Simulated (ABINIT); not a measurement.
# Quasiparticle gap of GaP (P6_3mc) in ABINIT, part 2 of 3

Aim: the G0W0 gap of GaP (P6_3mc) on LDA, step by step.

ABINIT 10.8.3; LDA and many-body steps on it, plane waves. Known limits of the many-body steps: not at the basis limit; no spin-orbit coupling; coarse k mesh.

So far. Step 2 (Ground state): The gap is direct, at Γ.

## 3. Bands along the symmetry lines

Level of this step: DFT, LDA, plane waves, norm-conserving pseudopotentials (ABINIT).

The cheap functional maps the bands first; the places of the edges decide which points the dearer methods must see.

Contents of run.abi:

```
acell 3*1.0 Angstrom
rprim 
  3.841718884622 -0.000000000005 0.000000000000
  -1.920859442307 3.327026148284 0.000000000000
  0.000000000000 0.000000000000 6.332932730000
ntypat 2
znucl 31 15
natom 4
typat 1 1 2 2
xred 
  0.666666666667 0.333333333333 0.500054490000
  0.333333333333 0.666666666667 0.000054490000
  0.666666666667 0.333333333333 0.873945510000
  0.333333333333 0.666666666667 0.373945510000
pp_dirpath "pseudos"
pseudos "Ga.upf, P.upf"
ecut 45
iscf -2
irdden 1
kptopt 0
nkpt 75
kpt 
  0.00000000 0.00000000 0.00000000
  0.06250000 0.00000000 0.00000000
  0.12500000 0.00000000 0.00000000
  0.18750000 0.00000000 0.00000000
  0.25000000 0.00000000 0.00000000
  0.31250000 0.00000000 0.00000000
  0.37500000 0.00000000 0.00000000
  0.43750000 0.00000000 0.00000000
  0.50000000 0.00000000 0.00000000
  0.47916667 0.04166667 0.00000000
  0.45833333 0.08333333 0.00000000
  0.43750000 0.12500000 0.00000000
  0.41666666 0.16666666 0.00000000
  0.39583333 0.20833333 0.00000000
  0.37500000 0.25000000 0.00000000
  0.35416666 0.29166666 0.00000000
  0.33333333 0.33333333 0.00000000
  0.29166666 0.29166666 0.00000000
  0.25000000 0.25000000 0.00000000
  0.20833333 0.20833333 0.00000000
  0.16666666 0.16666666 0.00000000
  0.12500000 0.12500000 0.00000000
  0.08333333 0.08333333 0.00000000
  0.04166667 0.04166667 0.00000000
  0.00000000 0.00000000 0.00000000
  0.00000000 0.00000000 0.06250000
  0.00000000 0.00000000 0.12500000
  0.00000000 0.00000000 0.18750000
  0.00000000 0.00000000 0.25000000
  0.00000000 0.00000000 0.31250000
  0.00000000 0.00000000 0.37500000
  0.00000000 0.00000000 0.43750000
  0.00000000 0.00000000 0.50000000
  0.06250000 0.00000000 0.50000000
  0.12500000 0.00000000 0.50000000
  0.18750000 0.00000000 0.50000000
  0.25000000 0.00000000 0.50000000
  0.31250000 0.00000000 0.50000000
  0.37500000 0.00000000 0.50000000
  0.43750000 0.00000000 0.50000000
  0.50000000 0.00000000 0.50000000
  0.47916667 0.04166667 0.50000000
  0.45833333 0.08333333 0.50000000
  0.43750000 0.12500000 0.50000000
  0.41666666 0.16666666 0.50000000
  0.39583333 0.20833333 0.50000000
  0.37500000 0.25000000 0.50000000
  0.35416666 0.29166666 0.50000000
  0.33333333 0.33333333 0.50000000
  0.29166666 0.29166666 0.50000000
  0.25000000 0.25000000 0.50000000
  0.20833333 0.20833333 0.50000000
  0.16666666 0.16666666 0.50000000
  0.12500000 0.12500000 0.50000000
  0.08333333 0.08333333 0.50000000
  0.04166667 0.04166667 0.50000000
  0.00000000 0.00000000 0.50000000
  0.50000000 0.00000000 0.50000000
  0.50000000 0.00000000 0.43750000
  0.50000000 0.00000000 0.37500000
  0.50000000 0.00000000 0.31250000
  0.50000000 0.00000000 0.25000000
  0.50000000 0.00000000 0.18750000
  0.50000000 0.00000000 0.12500000
  0.50000000 0.00000000 0.06250000
  0.50000000 0.00000000 0.00000000
  0.33333333 0.33333333 0.50000000
  0.33333333 0.33333333 0.43750000
  0.33333333 0.33333333 0.37500000
  0.33333333 0.33333333 0.31250000
  0.33333333 0.33333333 0.25000000
  0.33333333 0.33333333 0.18750000
  0.33333333 0.33333333 0.12500000
  0.33333333 0.33333333 0.06250000
  0.33333333 0.33333333 0.00000000
istwfk *1
nband 33
nbdbuf 2
tolwfr 1e-08
nstep 40
prtwf 0
prtvol 0
indata_prefix "in"
outdata_prefix "out"
tmpdata_prefix "tmp"
```

Started as:

```sh
> OMP_NUM_THREADS=1 mpirun -n 4 abinit run.abi > log
```

Numbers of over 12 decimals in the logs are rounded to 6 here.

The program printed:

```text
.Version 10.8.3 of ABINIT. v10.8.2 released Aug 2026.

 Symmetries : space group P6_3 m c (#186); Bravais hP (primitive hexag.)
[... echo of the input left out ...]
== DATASET  1 ==================================================================
-   mpi_nproc: 4, omp_nthreads: 1 (-1 if OMP is not activated)

--- !DatasetInfo
iteration_state: {dtset: 1, }
dimensions: {natom: 4, nkpt: 75, mband: 33, nsppol: 1, nspinor: 1, nspden: 1, mpw: 7911, }
cutoff_energies: {ecut:  45.0, pawecutdg:  -1.0, }
electrons: {nelect:   5.20000000E+01, charge:   0.00000000E+00, occopt:   1.00000000E+00, tsmear:   1.00000000E-02, }

 Real(R)+Recip(G) space primitive vectors, cartesian coordinates (Bohr,Bohr^-1):
 R(1)=  7.2597965  0.0000000  0.0000000  G(1)=  0.1377449  0.0795271  0.0000000
 R(2)= -3.6298983  6.2871682  0.0000000  G(2)=  0.0000000  0.1590541  0.0000000
 R(3)=  0.0000000  0.0000000 11.9675084  G(3)=  0.0000000  0.0000000  0.0835596
 Unit cell volume ucvol=  5.4623972E+02 bohr^3
 Angles (23,13,12)=  9.00000000E+01  9.00000000E+01  1.20000000E+02 degrees

 getcut: wavevector=  0.0000  0.0000  0.0000  ngfft=  45  45  75
         ecut(hartree)=     45.000   => boxcut(ratio)=   2.00704

--- Pseudopotential description ------------------------------------------------
- Ga Generated using ONCVPSP code by D. R. Hamann
- 31.00000  21.00000  180309                  znucl, zion, pspdat
12 -1012 2 -1 1858                            pspcod,pspxc,lmax,lloc,mmax
     nproj     2     2     2
  pspatm : epsatm=   21.89818218
         --- l  ekb(1:nproj) -->
             0    4.942386   -1.222782
             1   -5.724586   -1.365263
             2  -10.663097   -3.851155
 pspatm: atomic psp has been read  and splines computed

- P Generated using ONCVPSP code by D. R. Hamann
- 15.00000   5.00000  180309                  znucl, zion, pspdat
12 -1012 2 -1 1298                            pspcod,pspxc,lmax,lloc,mmax
     nproj     2     2     2
  pspatm : epsatm=    7.03163270
         --- l  ekb(1:nproj) -->
[...]
pspatm: atomic psp has been read  and splines computed

--------------------------------------------------------------------------------

================================================================================
 prteigrs : about to open file out_EIG
 Non-SCF case, kpt    1 (  0.00000  0.00000  0.00000), residuals and eigenvalues=
  3.25E-09  5.51E-09  3.92E-09  5.07E-09  2.17E-09  4.45E-09  1.58E-09  3.31E-09
  6.84E-09  8.01E-09  7.22E-09  9.75E-09  3.01E-09  8.00E-09  9.32E-09  8.19E-09
  3.76E-09  3.63E-09  9.34E-09  4.97E-09  6.63E-09  3.12E-09  9.27E-09  3.77E-09
[...]
2.29E-07
 -5.0602E+00 -5.0602E+00 -3.2649E+00 -3.2649E+00 -3.2648E+00 -3.2648E+00
 -3.2648E+00 -3.2648E+00 -3.5645E-01 -3.5352E-01 -3.5338E-01 -3.5338E-01
 -3.5287E-01 -3.5287E-01 -3.5042E-01 -3.5042E-01 -3.4976E-01 -3.4976E-01
[...]
1.12E-06
[...]
Non-SCF case, kpt   74 (  0.33333  0.33333  0.06250), residuals and eigenvalues=
[...]
Non-SCF case, kpt   75 (  0.33333  0.33333  0.00000), residuals and eigenvalues=
[...]
-1.7363E-01 -1.7363E-01 -3.8493E-02 -3.8493E-02  1.5784E-02  7.3988E-02
  7.3988E-02  8.3311E-02  2.6618E-01  3.6928E-01  3.6928E-01  4.3537E-01
[...]
--- !ResultsGS
iteration_state: {dtset: 1, }
comment   : Summary of ground state results
lattice_vectors:
- [  7.2597965,  -0.0000000,   0.0000000, ]
- [ -3.6298983,   6.2871682,   0.0000000, ]
- [  0.0000000,   0.0000000,  11.9675084, ]
lattice_lengths: [   7.25980,    7.25980,   11.96751, ]
lattice_angles: [ 90.000,  90.000, 120.000, ] # degrees, (23, 13, 12)
lattice_volume:   5.4623972E+02
convergence: {deltae:  0.000E+00, res2:  0.000E+00, residm:  9.998E-09, diffor:  0.000E+00, }
etotal    :  -5.09847610E+02
entropy   :   0.00000000E+00
fermie    :   1.90282554E-01
cartesian_stress_tensor: null
pressure_GPa: null
xred      :
- [  6.6667E-01,   3.3333E-01,   5.0005E-01, Ga]
- [  3.3333E-01,   6.6667E-01,   5.4490E-05, Ga]
- [  6.6667E-01,   3.3333E-01,   8.7395E-01,  P]
- [  3.3333E-01,   6.6667E-01,   3.7395E-01,  P]
cartesian_forces: null
force_length_stats: {min: null, max: null, mean: null, }

 Integrated electronic density in atomic spheres:
 ------------------------------------------------
 Atom  Sphere_radius  Integrated_density
[...]
================================================================================

 ----iterations are completed or convergence reached----

 Mean square residual over all n,k,spin=   52.131E-10; max=  99.977E-10
 reduced coordinates (array xred) for    4 atoms
[...]
0.666666666667      0.333333333333      0.873945510000
       0.333333333333      0.666666666667      0.373945510000

 cartesian coordinates (angstrom) at end:
    1      1.920859     1.109009     3.166811
    2      2.67e-12     2.218017     0.000345082
    3      1.920859     1.109009     5.534638
    4      2.67e-12     2.218017     2.368172
 length scales=  1.889726125908  1.889726125908  1.889726125908 bohr
              =  1.000000000000  1.000000000000  1.000000000000 angstroms
 prteigrs : about to open file out_EIG
 Eigenvalues (hartree) for nkpt=  75  k points:
 kpt#   1, nband= 33, wtk=  1.00000, kpt=  0.0000  0.0000  0.0000 (reduced coord)
[...]
kpt#   2, nband= 33, wtk=  1.00000, kpt=  0.0625  0.0000  0.0000 (reduced coord)
[...]
kpt#   3, nband= 33, wtk=  1.00000, kpt=  0.1250  0.0000  0.0000 (reduced coord)
[...]
kpt#  74, nband= 33, wtk=  1.00000, kpt=  0.3333  0.3333  0.0625 (reduced coord)
[...]
0.46604
 kpt#  75, nband= 33, wtk=  1.00000, kpt=  0.3333  0.3333  0.0000 (reduced coord)
[...]
-0.35041   -0.34979   -0.17363   -0.17363   -0.03849   -0.03849    0.01578    0.07399
   0.07399    0.08331    0.26618    0.36928    0.36928    0.43537    0.44014    0.44014
   0.45378

== END DATASET(S) ==============================================================
================================================================================

 -outvars: echo values of variables after computation  --------
            nband          33
             nkpt          75
          spgroup         186
 [... the other variables as echoed above ...]

 Calculation completed.
```

Elapsed: 2.3 min, on 4 MPI ranks of Intel Xeon Platinum 8488C (Sapphire Rapids), shared host; peak memory 0.63 GiB.

Numbers from this step:

| Quantity | Value |
| --- | --- |
| gap | 1.189 eV |
| k of the valence top | 0, 0, 0 |
| k of the conduction bottom | 0, 0, 0 |
| least direct gap | 1.189 eV |

The gap is 1.189 eV, as in the run before at this level.

Electronic bands along the path, in eV, zero at the top of the highest filled band:

```
    point  band 23  band 24  band 25  band 26  band 27  band 28  band 29  band 30
        Γ    -1.26    -0.19     0.00     0.00     1.19     1.61     3.55     3.55
        M    -4.25    -2.78    -2.52    -1.22     1.37     2.72     3.68     4.55
        K    -4.75    -3.16    -3.16    -2.91     2.07     4.87     4.87     6.67
        Γ    -1.26    -0.19     0.00     0.00     1.19     1.61     3.55     3.55
        A    -0.71    -0.71    -0.71    -0.71     1.96     1.96     4.33     4.33
        L    -2.21    -2.21    -2.13    -2.13     1.52     1.52     2.92     2.92
        H    -4.02    -4.02    -1.76    -1.76     2.34     2.34     4.67     4.67
        A    -0.71    -0.71    -0.71    -0.71     1.96     1.96     4.33     4.33
jump to L    -2.21    -2.21    -2.13    -2.13     1.52     1.52     2.92     2.92
        M    -4.25    -2.78    -2.52    -1.22     1.37     2.72     3.68     4.55
jump to H    -4.02    -4.02    -1.76    -1.76     2.34     2.34     4.67     4.67
        K    -4.75    -3.16    -3.16    -2.91     2.07     4.87     4.87     6.67
```

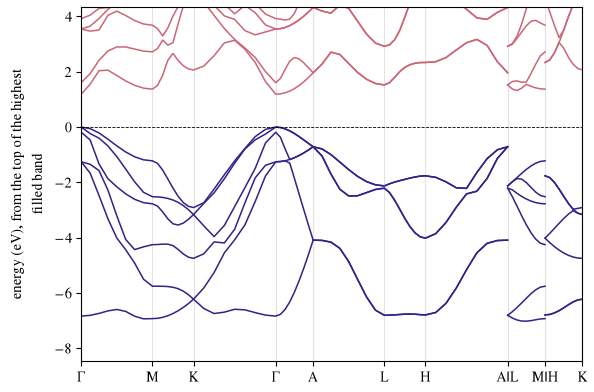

Electronic bands along the path; lines of filled and empty bands in two colours.

## 4. Empty states on the mesh, 3×3×2 mesh, 106 bands

The sums over transitions need many empty states on a uniform mesh; this step solves for them.

Contents of run.abi:

```
acell 3*1.0 Angstrom
rprim 
  3.841718884622 -0.000000000005 0.000000000000
  -1.920859442307 3.327026148284 0.000000000000
  0.000000000000 0.000000000000 6.332932730000
ntypat 2
znucl 31 15
natom 4
typat 1 1 2 2
xred 
  0.666666666667 0.333333333333 0.500054490000
  0.333333333333 0.666666666667 0.000054490000
  0.666666666667 0.333333333333 0.873945510000
  0.333333333333 0.666666666667 0.373945510000
pp_dirpath "pseudos"
pseudos "Ga.upf, P.upf"
ecut 45
ngkpt 3 3 2
nshiftk 1
shiftk 0 0 0
kptopt 1
chksymbreak 0
iscf -2
irdden 1
istwfk *1
nband 106
nbdbuf 8
tolwfr 1e-09
nstep 60
prtvol 0
indata_prefix "in"
outdata_prefix "out"
tmpdata_prefix "tmp"
```

The program printed:

```text
.Version 10.8.3 of ABINIT. v10.8.2 released Aug 2026.

 Symmetries : space group P6_3 m c (#186); Bravais hP (primitive hexag.)
[... echo of the input left out ...]
== DATASET  1 ==================================================================
-   mpi_nproc: 4, omp_nthreads: 1 (-1 if OMP is not activated)

--- !DatasetInfo
iteration_state: {dtset: 1, }
dimensions: {natom: 4, nkpt: 6, mband: 106, nsppol: 1, nspinor: 1, nspden: 1, mpw: 7893, }
cutoff_energies: {ecut:  45.0, pawecutdg:  -1.0, }
electrons: {nelect:   5.20000000E+01, charge:   0.00000000E+00, occopt:   1.00000000E+00, tsmear:   1.00000000E-02, }

 Real(R)+Recip(G) space primitive vectors, cartesian coordinates (Bohr,Bohr^-1):
 R(1)=  7.2597965  0.0000000  0.0000000  G(1)=  0.1377449  0.0795271  0.0000000
 R(2)= -3.6298983  6.2871682  0.0000000  G(2)=  0.0000000  0.1590541  0.0000000
 R(3)=  0.0000000  0.0000000 11.9675084  G(3)=  0.0000000  0.0000000  0.0835596
 Unit cell volume ucvol=  5.4623972E+02 bohr^3
 Angles (23,13,12)=  9.00000000E+01  9.00000000E+01  1.20000000E+02 degrees

 getcut: wavevector=  0.0000  0.0000  0.0000  ngfft=  45  45  75
         ecut(hartree)=     45.000   => boxcut(ratio)=   2.00704

--- Pseudopotential description ------------------------------------------------
- Ga Generated using ONCVPSP code by D. R. Hamann
- 31.00000  21.00000  180309                  znucl, zion, pspdat
12 -1012 2 -1 1858                            pspcod,pspxc,lmax,lloc,mmax
     nproj     2     2     2
  pspatm : epsatm=   21.89818218
         --- l  ekb(1:nproj) -->
             0    4.942386   -1.222782
             1   -5.724586   -1.365263
             2  -10.663097   -3.851155
 pspatm: atomic psp has been read  and splines computed

- P Generated using ONCVPSP code by D. R. Hamann
- 15.00000   5.00000  180309                  znucl, zion, pspdat
12 -1012 2 -1 1298                            pspcod,pspxc,lmax,lloc,mmax
     nproj     2     2     2
  pspatm : epsatm=    7.03163270
         --- l  ekb(1:nproj) -->
[...]
pspatm: atomic psp has been read  and splines computed

--------------------------------------------------------------------------------

================================================================================
 prteigrs : about to open file out_EIG
 Non-SCF case, kpt    1 (  0.00000  0.00000  0.00000), residuals and eigenvalues=
  2.82E-10  9.73E-10  5.85E-10  6.09E-10  4.98E-10  6.29E-10  5.79E-10  4.42E-10
  3.92E-10  1.97E-10  2.33E-10  2.49E-10  2.32E-10  3.18E-10  2.39E-10  2.95E-10
  2.33E-10  3.16E-10  6.75E-10  3.98E-10  1.59E-10  1.52E-10  4.78E-10  8.90E-10
[...]
1.07E-05  3.12E-04
 -5.0602E+00 -5.0602E+00 -3.2649E+00 -3.2649E+00 -3.2648E+00 -3.2648E+00
 -3.2648E+00 -3.2648E+00 -3.5645E-01 -3.5352E-01 -3.5338E-01 -3.5338E-01
 -3.5287E-01 -3.5287E-01 -3.5042E-01 -3.5042E-01 -3.4976E-01 -3.4976E-01
[...]
1.7577E+00  1.7577E+00  1.8015E+00  1.8015E+00  1.8183E+00  1.8183E+00
  1.8204E+00  1.8287E+00  1.8494E+00  1.8502E+00  1.8502E+00  1.8516E+00
  1.8687E+00  1.8920E+00  1.8920E+00  1.8948E+00
 prteigrs : prtvol=0 or 1, do not print more k-points.

--- !ResultsGS
iteration_state: {dtset: 1, }
comment   : Summary of ground state results
lattice_vectors:
- [  7.2597965,  -0.0000000,   0.0000000, ]
- [ -3.6298983,   6.2871682,   0.0000000, ]
- [  0.0000000,   0.0000000,  11.9675084, ]
lattice_lengths: [   7.25980,    7.25980,   11.96751, ]
lattice_angles: [ 90.000,  90.000, 120.000, ] # degrees, (23, 13, 12)
lattice_volume:   5.4623972E+02
convergence: {deltae:  0.000E+00, res2:  0.000E+00, residm:  9.993E-10, diffor:  0.000E+00, }
etotal    :  -5.09847610E+02
entropy   :   0.00000000E+00
fermie    :   1.90282554E-01
cartesian_stress_tensor: null
pressure_GPa: null
xred      :
- [  6.6667E-01,   3.3333E-01,   5.0005E-01, Ga]
- [  3.3333E-01,   6.6667E-01,   5.4490E-05, Ga]
- [  6.6667E-01,   3.3333E-01,   8.7395E-01,  P]
- [  3.3333E-01,   6.6667E-01,   3.7395E-01,  P]
cartesian_forces: null
force_length_stats: {min: null, max: null, mean: null, }

 Integrated electronic density in atomic spheres:
 ------------------------------------------------
 Atom  Sphere_radius  Integrated_density
[...]
================================================================================

 ----iterations are completed or convergence reached----

 Mean square residual over all n,k,spin=   47.096E-11; max=  99.925E-11
 reduced coordinates (array xred) for    4 atoms
[...]
0.666666666667      0.333333333333      0.873945510000
       0.333333333333      0.666666666667      0.373945510000

 cartesian coordinates (angstrom) at end:
    1      1.920859     1.109009     3.166811
    2      2.67e-12     2.218017     0.000345082
    3      1.920859     1.109009     5.534638
    4      2.67e-12     2.218017     2.368172
 length scales=  1.889726125908  1.889726125908  1.889726125908 bohr
              =  1.000000000000  1.000000000000  1.000000000000 angstroms
 prteigrs : about to open file out_EIG
 Eigenvalues (hartree) for nkpt=   6  k points:
 kpt#   1, nband=106, wtk=  0.05556, kpt=  0.0000  0.0000  0.0000 (reduced coord)
[...]
1.71675    1.75435    1.75775    1.75775    1.80155    1.80155    1.81827    1.81827
   1.82036    1.82870    1.84942    1.85022    1.85022    1.85163    1.86872    1.89196
   1.89201    1.89482
 prteigrs : prtvol=0 or 1, do not print more k-points.

== END DATASET(S) ==============================================================
================================================================================

 -outvars: echo values of variables after computation  --------
            nband         106
             nkpt           6
          spgroup         186
 [... the other variables as echoed above ...]

 Calculation completed.
```

The job ended after 68 s (4 MPI ranks; peak memory 0.42 GiB; 4.5 min of CPU time).

This step gave:

| Quantity | Value |
| --- | --- |
| gap | 1.189 eV |
| k of the valence top | 0, 0, 0 |
| k of the conduction bottom | 0, 0, 0 |
| least direct gap | 1.189 eV |
| k points computed | 6 |
| lowest point of the top converged band, above the valence top | 44.49 eV |

On this mesh the gap is 1.189 eV.

(Part 2 of 3 ends here.)

[Paths, hosts, dates, memory and timing lines, banners, echoed tables and standing remarks are left out of the program output.]

[Logs are printed without paths, hosts, clocks, repeated set-up lines and the standing remarks that a program may print on its own settings, such as how far it seeks lower states.]

[Runs of the session that timed out or met a known fault of the program may be left out.]

[Hosts, paths, dates, database ids (printed as entryN), source tags and the programs' standing remarks are cut or masked in the printed files.]

[G0W0 gaps are taken among the corrected bands and points alone; a level outside them can change the order at an edge.]

[Where the unnamed code stands beside ABINIT at settings called matched, ABINIT's density can come from a denser mesh and the files from another edition; pairs whose starting gaps differed by over 0.03 eV were left out, so agreement reads better than it is.]
